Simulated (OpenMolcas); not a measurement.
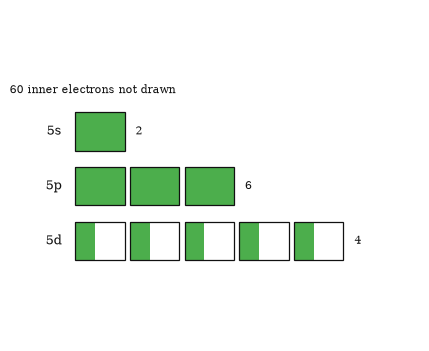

The outer shells of the leading configuration of the lowest level: a box for each of the 2l + 1 orbitals, shaded by the share of the shell that is filled, with the electron count at the right.

Run report: Os⁴⁺, multiconfigurational calculation (part 1 of 2)

System: Os⁴⁺.
Method: state-averaged CASSCF, active space 4 electrons in the shell 5d, basis ANO-RCC-VQZP, DKH3 scalar Hamiltonian, spin-orbit coupling by RASSI with atomic mean-field integrals (OpenMolcas).

### Summary

- outcome: converged
- lowest level: 5d⁴ ⁵D₀
- first excited level: 5d⁴ ⁵D₁, 3,529 cm⁻¹ (measured: 4,311)
- energy of the lowest spin-free term: −17250.65643 hartree
- energy of the lowest spin-orbit level: −17250.71145 hartree
- largest spread among components of a term: 0.0 cm⁻¹
- hardware: 1 thread of Arm Neoverse V2, 24 GiB of memory available, shared host
- wall time: 27 s

### Notes

Without dynamic correlation the splittings between terms come out too large, often by 20 to 50 %. Limits: only configurations of the active space are included.

### Input
```
&GATEWAY
Coord
1

Os 0.0 0.0 0.0
Basis=ANO-RCC-VQZP
Group=XYZ
NoMove
AngMom=0.0 0.0 0.0
AMFI
&SEWARD
Relativistic=R03O02
&RASSCF
FileOrb=start.orb
Symmetry=1
Spin=5
nActEl=4 0 0
Inactive=15 19
Ras2=5 0
CIRoot=5 5 1
SDav=5
CIMx=300
Iter=120 100
PrWF=0.3
OrbListing=Nothing
MaxOrb=0
Atom
>>> COPY $Project.JobIph JOB001
&RASSCF
FileOrb=start.orb
Symmetry=1
Spin=3
nActEl=4 0 0
Inactive=15 19
Ras2=5 0
CIRoot=45 45 1
SDav=45
CIMx=300
Iter=120 100
PrWF=0.3
OrbListing=Nothing
MaxOrb=0
Atom
CIOnly
>>> COPY $Project.JobIph JOB002
&RASSCF
FileOrb=start.orb
Symmetry=1
Spin=1
nActEl=4 0 0
Inactive=15 19
Ras2=5 0
CIRoot=50 50 1
SDav=50
CIMx=300
Iter=120 100
PrWF=0.3
OrbListing=Nothing
MaxOrb=0
Atom
CIOnly
>>> COPY $Project.JobIph JOB003
&RASSI
NrOfJobIphs=3 5 45 49
1 2 3 4 5
1 2 3 4 5 6 7 8 9 10 11 12 13 14 15 16 17 18 19 20 21 22 23 24 25 26 27
28 29 30 31 32 33 34 35 36 37 38 39 40 41 42 43 44 45
1 2 3 4 5 6 7 8 9 10 11 12 13 14 15 16 17 18 19 20 21 22 23 24 25 26 27
28 29 30 31 32 33 34 35 36 37 38 39 40 41 42 43 44 45 46 47 48 49
IphNames
JOB001
JOB002
JOB003
EJob
SpinOrbit
DIPRint=1.0
SOCoupling=1000.0
Subsets=2
MEES
Property=10
'ANGMOM' 1 'ANGMOM' 2 'ANGMOM' 3 'MLTPL  1' 1 'MLTPL  1' 2 'MLTPL  1' 3
'AMFI' 1 'AMFI' 2 'AMFI' 3 'MLTPL  2' 6
SOProperty=3
'ANGMOM' 1 'ANGMOM' 2 'ANGMOM' 3
```

The file start.orb holds starting orbitals from an earlier step. A driver script formed the levels outside the program, from RASSI's spin-orbit matrix and the active-space energies, averaged over the components of each term or state.

Command:
```bash
OMP_NUM_THREADS=1 MOLCAS_MEM=2252 MOLCAS_PROJECT=a pymolcas a.inp > a.log  # once for each step of the input, in one work folder
```

### The program's output (extracts)
```
--- SEWARD ---
Basis set label: OS.ANO-RCC...9S8P6D4F3G2H.

      Electronic valence basis set:
      ------------------
      Associated Effective Charge  76.000000 au
      Associated Actual Charge     76.000000 au
      Nuclear Model: Point charge

      Shell  nPrim  nBasis  Cartesian Spherical Contaminant
         s      24       9        X
         p      21       8        X
         d      15       6                 X
         f      11       4                 X
         g       4       3                 X
         h       2       2                 X
Relativistic=R03O02
                  Relativistic Douglas-Kroll-Hess integrals:
                    - DKH order of Hamiltonian: 3
                    - DKH order of Properties : 2
--- RASSCF ---
Wave function specifications:
      -----------------------------

      Number of closed shell electrons          68
      Number of electrons in active shells       4
      Max number of holes in RAS1 space          0
      Max nr of electrons in RAS3 space          0
      Number of inactive orbitals               34
      Number of active orbitals                  5
      Number of secondary orbitals             101
      Spin quantum number                      2.0
      State symmetry                             1
Orbital specifications:
      -----------------------

      Symmetry species                           1   2
                                                ag  au
      Frozen orbitals                            0   0
      Inactive orbitals                         15  19
      Active orbitals                            5   0
      RAS1 orbitals                              0   0
      RAS2 orbitals                              5   0
      RAS3 orbitals                              0   0
      Secondary orbitals                        46  55
      Deleted orbitals                           0   0
      Number of basis functions                 66  74
      Number of CSFs                             5
      Number of root(s) required                 5
      Iter CI   SX   CI       RASSCF       Energy    max ROT     max BLB   max BLB  Level Ln srch  Step   QN
          iter iter root      energy       change     param      element    value   shift minimum  type update
 Nr of preliminary CI iterations:   1
      Total energies have been shifted. Add               -17000.00 au
        1   1   11    0  -250.33129426    0.00E+00   2.12E-01*   1  24 1 -5.40E-01*  0.00   0.00    SX    NO
        2   1   12    0  -250.62493962   -2.94E-01* -2.07E-02   10  32 2 -2.01E-01*  0.00   0.00    SX    NO
        3   1   12    0  -250.63176680   -6.83E-03*  1.87E-02   12  34 2  1.88E-01*  0.00   0.00    SX    NO
        4   1   12    0  -250.63438172   -2.61E-03*  1.73E-02   16  45 2  1.77E-01*  0.00   0.00    SX    NO
        5   1   12    0  -250.63612589   -1.74E-03*  7.95E-03   10  32 2  1.71E-01*  0.00   0.51    LS   YES
        6   1   10    0  -250.65635199   -2.02E-02*  6.73E-04   12  34 2  1.09E-02*  0.00   1.06    QN   YES
        7   1    8    0  -250.65642816   -7.62E-05* -5.16E-05   19  25 2  2.54E-04*  0.00   0.99    QN   YES
        8   1    6    0  -250.65642821   -4.77E-08* -1.09E-05   13  49 2 -2.39E-05   0.00   0.99    QN   YES
        9   1    4    0  -250.65642821   -1.18E-09   1.97E-07   14  43 2 -5.06E-06   0.00   0.97    QN   YES
      Convergence after  9 iterations
       10   1    4    0  -250.65642821    1.09E-11   1.97E-07   13  42 2 -1.19E-07   0.00   0.97    QN   YES
      Natural orbitals and occupation numbers for root  1
      sym 1:  -0.000000   1.000000   1.000000   1.000000   1.000000
      Natural orbitals and occupation numbers for root  2
      sym 1:   1.000000   1.000000  -0.000000   1.000000   1.000000
      Natural orbitals and occupation numbers for root  3
      sym 1:   1.000000   1.000000   1.000000   0.000000   1.000000
::    RASSCF root number  1 Total energy: -17250.65642821
::    RASSCF root number  2 Total energy: -17250.65642821
::    RASSCF root number  3 Total energy: -17250.65642821
::    RASSCF root number  4 Total energy: -17250.65642821
::    RASSCF root number  5 Total energy: -17250.65642821
--- RASSCF ---
Wave function specifications:
      -----------------------------

      Number of closed shell electrons          68
      Number of electrons in active shells       4
      Max number of holes in RAS1 space          0
      Max nr of electrons in RAS3 space          0
      Number of inactive orbitals               34
      Number of active orbitals                  5
      Number of secondary orbitals             101
      Spin quantum number                      1.0
      State symmetry                             1
Orbital specifications:
      -----------------------

      Symmetry species                           1   2
                                                ag  au
      Frozen orbitals                            0   0
      Inactive orbitals                         15  19
      Active orbitals                            5   0
      RAS1 orbitals                              0   0
      RAS2 orbitals                              5   0
      RAS3 orbitals                              0   0
      Secondary orbitals                        46  55
      Deleted orbitals                           0   0
      Number of basis functions                 66  74
      Number of CSFs                            45
      Number of root(s) required                45
      Iter CI   SX   CI       RASSCF       Energy    max ROT     max BLB   max BLB  Level Ln srch  Step   QN
          iter iter root      energy       change     param      element    value   shift minimum  type update
 Nr of preliminary CI iterations:   1
        1   1    0    0-17250.53200252    0.00E+00   0.00E+00   17  36 1  1.11E-02*  0.00   0.00    SX    NO
      Natural orbitals and occupation numbers for root  1
      sym 1:   0.840679   1.048258   0.469707   0.631048   1.010308
      Natural orbitals and occupation numbers for root  2
      sym 1:   0.994472   1.070890   0.459139   0.599688   0.875811
      Natural orbitals and occupation numbers for root  3
      sym 1:   0.462538   1.145920   0.869102   0.684067   0.838373
::    RASSCF root number  1 Total energy: -17250.57388257
::    RASSCF root number  2 Total energy: -17250.57388257
::    RASSCF root number  3 Total energy: -17250.57388257
::    RASSCF root number  4 Total energy: -17250.57388257
::    RASSCF root number  5 Total energy: -17250.57388257
::    RASSCF root number  6 Total energy: -17250.57388257
::    RASSCF root number  7 Total energy: -17250.57388257
::    RASSCF root number  8 Total energy: -17250.57388257
::    RASSCF root number  9 Total energy: -17250.57388257
::    RASSCF root number 10 Total energy: -17250.57388257
::    RASSCF root number 11 Total energy: -17250.57388257
::    RASSCF root number 12 Total energy: -17250.56320069
::    RASSCF root number 13 Total energy: -17250.56320069
::    RASSCF root number 14 Total energy: -17250.56320069
::    RASSCF root number 15 Total energy: -17250.56150430
::    RASSCF root number 16 Total energy: -17250.56150430
::    RASSCF root number 17 Total energy: -17250.56150430
::    RASSCF root number 18 Total energy: -17250.56150430
::    RASSCF root number 19 Total energy: -17250.56150430
::    RASSCF root number 20 Total energy: -17250.56150430
::    RASSCF root number 21 Total energy: -17250.56150430
::    RASSCF root number 22 Total energy: -17250.55379511
::    RASSCF root number 23 Total energy: -17250.55379511
::    RASSCF root number 24 Total energy: -17250.55379511
::    RASSCF root number 25 Total energy: -17250.55379511
::    RASSCF root number 26 Total energy: -17250.55379511
::    RASSCF root number 27 Total energy: -17250.55379511
::    RASSCF root number 28 Total energy: -17250.55379511
::    RASSCF root number 29 Total energy: -17250.55379511
::    RASSCF root number 30 Total energy: -17250.55379511
--- RASSCF ---
Wave function specifications:
      -----------------------------

      Number of closed shell electrons          68
      Number of electrons in active shells       4
      Max number of holes in RAS1 space          0
      Max nr of electrons in RAS3 space          0
      Number of inactive orbitals               34
      Number of active orbitals                  5
      Number of secondary orbitals             101
      Spin quantum number                      0.0
      State symmetry                             1
Orbital specifications:
      -----------------------

      Symmetry species                           1   2
                                                ag  au
      Frozen orbitals                            0   0
      Inactive orbitals                         15  19
      Active orbitals                            5   0
      RAS1 orbitals                              0   0
      RAS2 orbitals                              5   0
      RAS3 orbitals                              0   0
      Secondary orbitals                        46  55
      Deleted orbitals                           0   0
      Number of basis functions                 66  74
      Number of CSFs                            50
      Number of root(s) required                50
      Iter CI   SX   CI       RASSCF       Energy    max ROT     max BLB   max BLB  Level Ln srch  Step   QN
          iter iter root      energy       change     param      element    value   shift minimum  type update
 Nr of preliminary CI iterations:   1
        1   1    0    0-17250.46978968    0.00E+00   0.00E+00   17  36 1  1.67E-02*  0.00   0.00    SX    NO
      Natural orbitals and occupation numbers for root  1
      sym 1:   0.782462   0.967198   1.000444   1.153434   0.096462
      Natural orbitals and occupation numbers for root  2
      sym 1:   0.847668   1.115353   1.016855   0.804676   0.215447
      Natural orbitals and occupation numbers for root  3
      sym 1:   0.630987   1.185942   0.907601   1.043965   0.231506
::    RASSCF root number  1 Total energy: -17250.53260976
::    RASSCF root number  2 Total energy: -17250.53260976
::    RASSCF root number  3 Total energy: -17250.53260976
::    RASSCF root number  4 Total energy: -17250.53260976
::    RASSCF root number  5 Total energy: -17250.53260976
::    RASSCF root number  6 Total energy: -17250.53260976
::    RASSCF root number  7 Total energy: -17250.53260976
::    RASSCF root number  8 Total energy: -17250.53260976
::    RASSCF root number  9 Total energy: -17250.53260976
::    RASSCF root number 10 Total energy: -17250.53260976
::    RASSCF root number 11 Total energy: -17250.53260976
::    RASSCF root number 12 Total energy: -17250.53260976
::    RASSCF root number 13 Total energy: -17250.53260976
::    RASSCF root number 14 Total energy: -17250.52475983
::    RASSCF root number 15 Total energy: -17250.52475983
::    RASSCF root number 16 Total energy: -17250.52475983
::    RASSCF root number 17 Total energy: -17250.52475983
::    RASSCF root number 18 Total energy: -17250.52475983
::    RASSCF root number 19 Total energy: -17250.52475983
::    RASSCF root number 20 Total energy: -17250.52475983
::    RASSCF root number 21 Total energy: -17250.52475983
::    RASSCF root number 22 Total energy: -17250.52475983
::    RASSCF root number 23 Total energy: -17250.50359460
::    RASSCF root number 24 Total energy: -17250.49524167
::    RASSCF root number 25 Total energy: -17250.49524167
::    RASSCF root number 26 Total energy: -17250.49524167
::    RASSCF root number 27 Total energy: -17250.49524167
::    RASSCF root number 28 Total energy: -17250.49524167
::    RASSCF root number 29 Total energy: -17250.47234737
::    RASSCF root number 30 Total energy: -17250.47234737
```

(Continued in part 2.)
